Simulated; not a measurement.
## Run report: BiCl2F, single-point calculation

BiCl2F (P1, 8 atoms in the cell), computed with DFT PBE, scalar-relativistic, plane waves, PAW, no spin polarisation.

The structure was made by a generator, so it may or may not be a known phase. Figures and captions count atoms from 1; the log counts them from 0 in places.

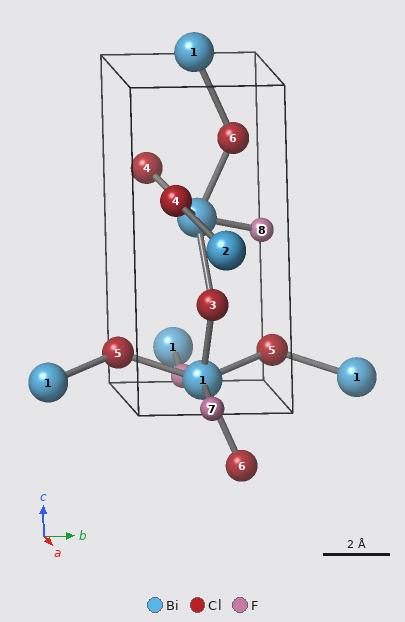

**Figure 1.** The input geometry (ball-and-stick view of the cell of the calculation, seen slightly off an axis; bonded neighbours outside the cell are drawn too; atoms are numbered from 1 in the order of the input).

## The input
```yaml
crystal:
  lattice:
    - [4.5662944458, 0.0, 0.0]
    - [-0.2553145545, 4.8319704723, 0.0]
    - [-1.3015087044, -0.3891015037, 9.9148349885]
  atoms:
    - { symbol: Bi, position: [0.5471071378, 0.5032740213, 0.0597075154] }
    - { symbol: Bi, position: [0.4316457982, 0.515233852, 0.5428828456] }
    - { symbol: Cl, position: [0.8100111938, 0.532162431, 0.3142433165] }
    - { symbol: Cl, position: [0.9409723079, 0.2887754982, 0.6470367705] }
    - { symbol: Cl, position: [0.3482420971, 0.997184322, 0.1270102097] }
    - { symbol: Cl, position: [0.5178370193, 0.7478923216, 0.7925948044] }
    - { symbol: F, position: [0.0180594635, 0.474627584, 0.0189699352] }
    - { symbol: F, position: [0.3861249825, 0.9408499699, 0.4975545926] }
basis:
  ecutwfc: 420
kpoints:
  mp_grid: { grid: [4, 4, 2] }
hamiltonian:
  xc: pbe
scf:
  occupations: { method: gaussian, width: 0.1 }
  lower_state_search: "off"
output:
  forces: true
  stress: true
  eigenvalues: true
```

Hardware: 1 thread of Arm Neoverse N1, 98 GiB of memory available, shared host.

Command:
```bash
dft run input.yaml --threads 1 --pin off --max-ram 2560MiB --backend cpu --events-out ev --progress --plain --runs-dir out
```

## What the program printed
```
Engine: dft, aarch64-unknown-linux-gnu
Pseudopotentials: kind: paw
Pseudopotential: Bi, paw, valence charge 15, recommended cutoff 420 eV (normal), Bi.paw
Pseudopotential: Cl, paw, valence charge 7, recommended cutoff 420 eV (normal), Cl.paw
Pseudopotential: F, paw, valence charge 7, recommended cutoff 420 eV (normal), F.paw
Functional definition: PBE
  parameter kappa = 0.804
  parameter beta = 0.06672455060314922
  exchange = pbe_x(kappa = kappa, mu = beta*pi^2/3)
  correlation = pbe_c(beta = beta)
Crystal: 8 atoms, lattice volume = 218.763 Å³
Basis set: ecut = 420 eV, 4275 PW (Γ), exchange–correlation on 64×72×144 points (8 copies of the dense FFT grid, shifted against one another)
Bands: 44, of which v1, the nominal top of the filled ones, is band 36 counted from 1 (35 counted from 0)
Symmetry: 1 space group operations
Space group: P1 (ITA 1), of the structure as read, at distance tolerance 6.0e-5 Å
k-points: 20 of 32 (time reversal used)
Non-local potential: Bi, projectors of the file, l = 0: 2, l = 1: 2, l = 2: 2, l = 3: 2
Non-local potential: Cl, projectors of the file, l = 0: 2, l = 1: 2, l = 2: 2
Non-local potential: F, projectors of the file, l = 0: 2, l = 1: 2, l = 2: 1
PAW form: soft (Blöchl's): semilocal exchange-correlation on the pseudo side does not see the compensation charge
PAW one-centre angular grid: Bi, 590 points (default); XC on 64 Gauss nodes
PAW one-centre angular grid: Cl, 110 points (default); XC on 64 Gauss nodes
PAW one-centre angular grid: F, 110 points (default); XC on 64 Gauss nodes
Initial density: superposition of atomic densities (neutral atoms: chi_scale 0, normalization atom), corrected by the library's trained network
Initial wavefunctions: pseudopotential atomic-orbital guess
Functional: x = pbe(κ = 0.804, μ = 0.2195149727645171), c = pbe(β = 0.06672455060314922)
SCF iter   1: F=—  HF=-30733.004219 eV  |F-HF|=—  |Δ(HF+E_count)|=         —  Δρ=1.50e-3  dr2=5.05e-3  ethr=1.77e-3  ⟨swp⟩=9.9  Hψ=4018  notcnv=0
preconditioner: auto → Resta (q_TF=auto, 2.267 Å⁻¹)  ε∞=2.8  [insulator: Δε(μ)=3.050 eV  Ē_g=15.684 eV  σ=0.100 eV  W_gap=1.00  n_scr=46 (ndim 8)  ℏωp=21.3 eV  f_vac=0.169  D(μ)=0.00/eV (n_scr^D=0)  ε∞_Penn≈2.8]
SCF iter   2: F=—  HF=-30733.005981 eV  |F-HF|=—  |Δ(HF+E_count)|=   1.76e-3  Δρ=7.97e-4  dr2=1.12e-3  ethr=7.01e-6  ⟨swp⟩=2.0  Hψ=1758  notcnv=0
SCF iter   3: F=—  HF=-30733.006608 eV  |F-HF|=—  |Δ(HF+E_count)|=   6.28e-4  Δρ=4.29e-4  dr2=3.16e-4  ethr=1.56e-6  ⟨swp⟩=2.0  Hψ=1322  notcnv=0
automatic band count: iteration 3 solves 42 bands in place of 44: the levels show a gap, and the empty bands left out lie too high to hold charge; the band table lists the bands solved (type scf.n_extra_bands for more)
SCF iter   4: F=—  HF=-30733.006631 eV  |F-HF|=—  |Δ(HF+E_count)|=   2.26e-5  Δρ=1.58e-4  dr2=4.31e-5  ethr=4.39e-7  ⟨swp⟩=2.0  Hψ=1321  notcnv=0
SCF iter   5: F=—  HF=-30733.006820 eV  |F-HF|=—  |Δ(HF+E_count)|=   1.89e-4  Δρ=3.53e-5  dr2=3.51e-6  ethr=5.99e-8  ⟨swp⟩=2.0  Hψ=1236  notcnv=0
SCF iter   6: F=—  HF=-30733.006824 eV  |F-HF|=—  |Δ(HF+E_count)|=   3.86e-6  Δρ=2.37e-5  dr2=9.39e-7  ethr=4.87e-9  ⟨swp⟩=2.0  Hψ=1360  notcnv=0
SCF iter   7: F=—  HF=-30733.006824 eV  |F-HF|=—  |Δ(HF+E_count)|=   2.40e-7  Δρ=1.08e-5  dr2=1.97e-7  ethr=1.30e-9  ⟨swp⟩=2.0  Hψ=1329  notcnv=0
SCF iter   8: F=-30733.006824 eV  HF=-30733.006824 eV  |F-HF|=1.83e-8  |Δ(HF+E_count)|=   4.83e-8  Δρ=1.95e-6  dr2=1.16e-8  ethr=1.39e-10  ⟨swp⟩=5.0  Hψ=3013  notcnv=0
SCF 1 converged in 8 iterations: F = -30733.006824 eV  dr2 = 1.16e-8
  greatest PAW one-centre occupation: 0.991 electrons in one spin orbital (limit 2), on the Bi atom at site 0 (counted from 0), in its partial waves of l = 2
```

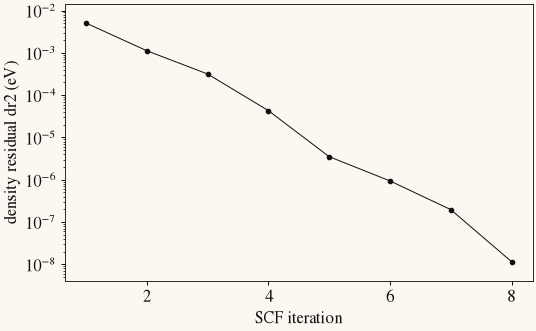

**Figure 2.** Convergence of the self-consistent field: density residual dr2 against the SCF iteration. The residual falls at every step.

```
SCF converged after 8 iterations
Free energy (F): -30733.006824 eV
Harris-Foulkes:  -30733.006824 eV  (|F-HF|=1.83e-8)
Internal energy: -30733.006824 eV  (E = F + TS)
E sigma→0 (E₀):  -30733.006824 eV
Fermi energy:    3.862343 eV
--- Per-component energies (eV) ---
  E_band       = -571.618353
  E_kinetic    = 1652.056512
  E_local      = -6538.611355  (includes V_loc(G=0)·N_el)
  E_nonlocal   = 1388.749078
  E_hartree    = 2298.165227
  E_xc         = -889.853946
  E_vxc        = -978.985958  (∫ρ·V_xc dr)
  E_paw        = -24362.916606  (= ΣΔE_a)
  E_vpaw       = -691.160618  (= ΣTr[D̂ρ^β])
  E_aug_tail   = 0.003562  (compensation charges beyond the density's cutoff)
  E_ewald      = -4280.599296
  E_smearing   = -0.000000  (= −TS)
  E_closure    = -0.000000  (closes the sum)
  Σ components = -30733.006824   (vs F -30733.006824, Δ=0.00e0)
--- Forces (eV/Å), atoms counted from 1 ---
  atom   1  Bi     0.02670132     0.14311527    -0.33962955
  atom   2  Bi    -0.11271591    -0.11136244     0.33558328
  atom   3  Cl    -0.07745707    -0.00456670     0.14301627
  atom   4  Cl     0.15067946     0.17509352    -0.13466652
  atom   5  Cl     0.12595478    -0.02927587     0.07928279
  atom   6  Cl    -0.06137818    -0.09594112    -0.04614614
  atom   7  F     -0.07477991    -0.07889390     0.01216111
  atom   8  F      0.02300791     0.00185291    -0.04960279
  max |Σ_I F_I| component: 2.17e-5 eV/Å
--- Stress (GPa, compression-positive) ---
       -0.183144       0.082726       0.148971
        0.082726       0.390199       0.221019
        0.148971       0.221019      -0.702674
  P = ⅓ Tr σ = -0.1652 GPa (-1.652 kbar)
--- Band table (eV; the first three rows and the last of 20) ---
  k-point 0: bands = ["-20.3731", "-20.2056", "-19.9586", "-19.9431", "-19.9120", "-19.8815", "-19.8477", "-19.8271", "-19.7805", "-19.7575", "-18.5016", "-18.2001", "-11.6323", "-11.2817", "-10.8775", "-10.4792", "-6.4671", "-5.8930", "-2.4191", "-1.6448", "-1.5513", "-1.0382", "-0.7540", "-0.1336", "0.1868", "0.4334", "0.5415", "0.6983", "1.0667", "1.2041", "1.2860", "1.3904", "1.5601", "1.6380", "1.9308", "2.0309", "5.4817", "6.3905", "6.5247", "6.9792", "7.6679", "7.8387"]
  k-point 1: bands = ["-20.3731", "-20.2056", "-19.9585", "-19.9431", "-19.9120", "-19.8815", "-19.8477", "-19.8271", "-19.7805", "-19.7575", "-18.5016", "-18.2001", "-11.6089", "-11.3348", "-10.8404", "-10.4861", "-6.2689", "-6.1310", "-2.4174", "-1.6608", "-1.5143", "-0.7690", "-0.7147", "-0.2998", "0.1828", "0.3728", "0.4753", "0.6872", "0.9647", "1.0987", "1.3826", "1.4284", "1.5153", "1.7594", "1.9320", "2.0131", "5.8789", "6.1209", "6.3683", "6.7241", "7.6787", "8.0357"]
  k-point 2: bands = ["-20.3725", "-20.1512", "-19.9557", "-19.9438", "-19.9123", "-19.8820", "-19.8478", "-19.8269", "-19.7808", "-19.7572", "-18.4975", "-18.2614", "-11.5105", "-11.2562", "-10.9198", "-10.5300", "-6.7750", "-6.2323", "-2.5708", "-1.2857", "-0.9631", "-0.7036", "-0.5193", "-0.1254", "0.1668", "0.2816", "0.4794", "0.6002", "0.8917", "1.1610", "1.2291", "1.4190", "1.6536", "1.7347", "1.8998", "2.0904", "5.4575", "6.1958", "6.3119", "6.8489", "7.3197", "8.1063"]
  k-point 19: bands = ["-20.0918", "-20.0159", "-19.9545", "-19.9449", "-19.9010", "-19.8859", "-19.8397", "-19.8314", "-19.7842", "-19.7565", "-18.8971", "-18.3235", "-11.2092", "-11.0910", "-10.7789", "-10.7545", "-7.7352", "-7.2572", "-1.1681", "-0.9739", "-0.7854", "-0.7000", "-0.4013", "-0.3172", "0.2531", "0.2692", "0.6413", "0.7480", "0.7777", "0.9949", "1.1125", "1.2962", "1.8101", "1.9249", "2.1969", "2.2218", "5.6488", "5.8650", "6.5053", "6.9239", "7.0739", "7.4557"]
```

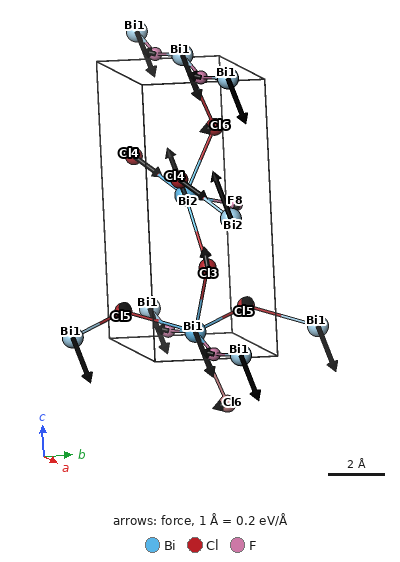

**Figure 3.** Forces on the atoms as black arrows (ball-and-stick view of the cell of the calculation, seen slightly off an axis; neighbours outside the cell are drawn fainter; atoms are numbered from 1 in the order of the input). The largest act on Bi1, Bi2 (0.37 eV/Å); Cl4 (0.27 eV/Å); Cl3 (0.16 eV/Å); Cl5 (0.15 eV/Å), among others. The geometry is not a stationary point of this energy.

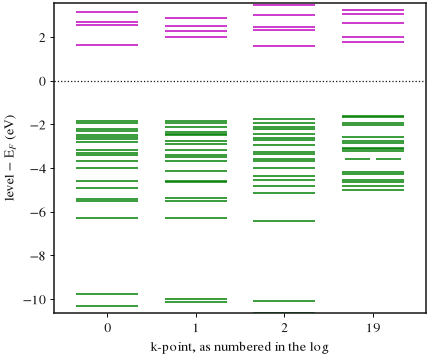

**Figure 4.** Kohn–Sham levels near the Fermi level (dotted) at the few k-points that the log prints; levels within 0.02 eV of each other stand side by side. Among these points the highest filled and lowest empty levels are 3.24 eV apart; the gap on the full mesh, 3.03 eV, has an edge at a point that isn't printed.

## Summary

```json
{"quantity": "outcome", "value": "converged"}
{"quantity": "space group (tolerance 0.01 Å)", "value": "P1 (1)"}
{"quantity": "electrons treated", "value": "72"}
{"quantity": "free energy", "value": "−30733.0068 eV"}
{"quantity": "Fermi energy", "value": "3.862 eV"}
{"quantity": "gap on the k-point mesh", "value": "3.03 eV"}
{"quantity": "pressure", "value": "−0.17 GPa"}
{"quantity": "largest force (length of the vector)", "value": "0.371 eV/Å"}
{"quantity": "wall time", "value": "23 s"}
{"quantity": "peak memory", "value": "0.44 GiB"}
```

## Remarks

Spin–orbit coupling is left out, which matters for Bi.
